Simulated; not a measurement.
# Run report: C12O, single-point calculation (part 1 of 3)

System: C12O (slab, 13 atoms in the cell).
Method: DFT PBE+D3(BJ), scalar-relativistic, plane waves, PAW, PAW set soft_1, spin-polarised.

The structure derives from an entry of the Crystallography Open Database. Figures and captions count atoms from 1; the log counts them from 0 in places.

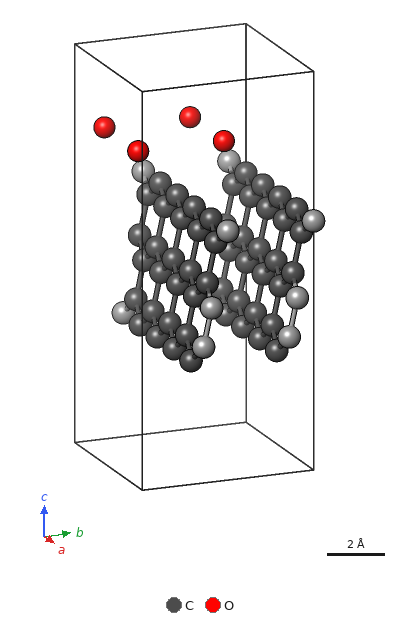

The structure (ball-and-stick view of the 2 × 2 repeat of the cell, with the vacuum cut short, seen slightly off an axis; neighbours outside the cell are drawn fainter). An atom can appear more than once, as a periodic image.

The input
```yaml
crystal:
  lattice:
    - [4.9299148963, 0.0, 0.0]
    - [-1.2324787241, 3.4327787819, 0.0]
    - [0.0, 0.0, 22.1276625031]
  atoms:
    - { symbol: C, position: [0.4018120009, 0.6072480036, 0.1807692068] }
    - { symbol: C, position: [0.9018120009, 0.6072480036, 0.1807692068] }
    - { symbol: C, position: [0.1626401228, 0.6505604911, 0.2122169989] }
    - { symbol: C, position: [0.6626401228, 0.6505604911, 0.2122169989] }
    - { symbol: C, position: [0.1840380627, 0.736152251, 0.2751465463] }
    - { symbol: C, position: [0.6840380627, 0.736152251, 0.2751465463] }
    - { symbol: C, position: [0.4447372308, 0.7789332711, 0.3057968183] }
    - { symbol: C, position: [0.9447372308, 0.7789332711, 0.3057968183] }
    - { symbol: C, position: [0.4674579551, 0.869788635, 0.3715806627] }
    - { symbol: C, position: [0.9674579551, 0.869788635, 0.3715806627] }
    - { symbol: C, position: [0.2271532874, 0.9085389204, 0.3989423872] }
    - { symbol: C, position: [0.7271532874, 0.9085389204, 0.3989423872] }
    - { symbol: O, position: [0.4771532874, 1.1585389204, 0.5119231415], spin: 2.0 }
basis:
  ecutwfc: 420
kpoints:
  mp_grid: { grid: [6, 8, 1] }
hamiltonian:
  xc: pbe
  pseudopotentials: { kind: paw, paw: { folder: soft_1 } }
  dispersion: d3bj
scf:
  occupations: { method: gaussian, width: 0.05 }
output:
  forces: true
  eigenvalues: true
  populations: true
  write_density: true
  write_potential: true
  elf: true
  volumetric_format: npy
magnetization:
  spin_polarized: true
efield:
  axis: 3
  dipole_correction: true
  ramp_width: 0.04
```

Run on 2 threads of Arm Neoverse N1, 98 GiB of memory available, shared host.

Launched with:
```bash
dft run input.yaml --threads 2 --pin off --max-ram 6144MiB --backend cpu --events-out ev --progress --plain --runs-dir out
```

Log
```
Engine: dft, aarch64-unknown-linux-gnu
Pseudopotentials: kind: paw
Pseudopotential: C, paw, valence charge 4, recommended cutoff 420 eV (normal), [file]
Pseudopotential: O, paw, valence charge 6, recommended cutoff 420 eV (normal), [file]
Functional definition: PBE
  parameter kappa = 0.804
  parameter beta = 0.06672455060314922
  exchange = pbe_x(kappa = kappa, mu = beta*pi^2/3)
  correlation = pbe_c(beta = beta)
Crystal: 13 atoms, lattice volume = 374.473 Å³
Basis set: ecut = 420 eV, 7325 PW (Γ), exchange–correlation on 72×50×300 points (8 copies of the dense FFT grid, shifted against one another)
Bands: 41, of which v1, the nominal top of the filled ones, is band 27 counted from 1 (26 counted from 0)
Symmetry: 1 space group operations
k-points: 26 of 48 (time reversal used)
Non-local potential: C, projectors of the file, l = 0: 2, l = 1: 2, l = 2: 1
Non-local potential: O, projectors of the file, l = 0: 2, l = 1: 2, l = 2: 1
PAW form: soft (Blöchl's): semilocal exchange-correlation on the pseudo side does not see the compensation charge
PAW one-centre angular grid: C, 110 points (default); XC on 64 Gauss nodes
PAW one-centre angular grid: O, 110 points (default); XC on 64 Gauss nodes
Starting moments: Σ|m| = 2 μB on 1 of 13 sites
Initial wavefunctions: pseudopotential atomic-orbital guess
Functional: x = pbe(κ = 0.804, μ = 0.2195149727645171), c = pbe(β = 0.06672455060314922)
```

The PBE+D3(BJ) single point behind this (13 atoms in its input) needed 3.8 min (wall time) on 2 threads of Arm Neoverse N1. The machine was shared, so the time is rough. The program was a development build.
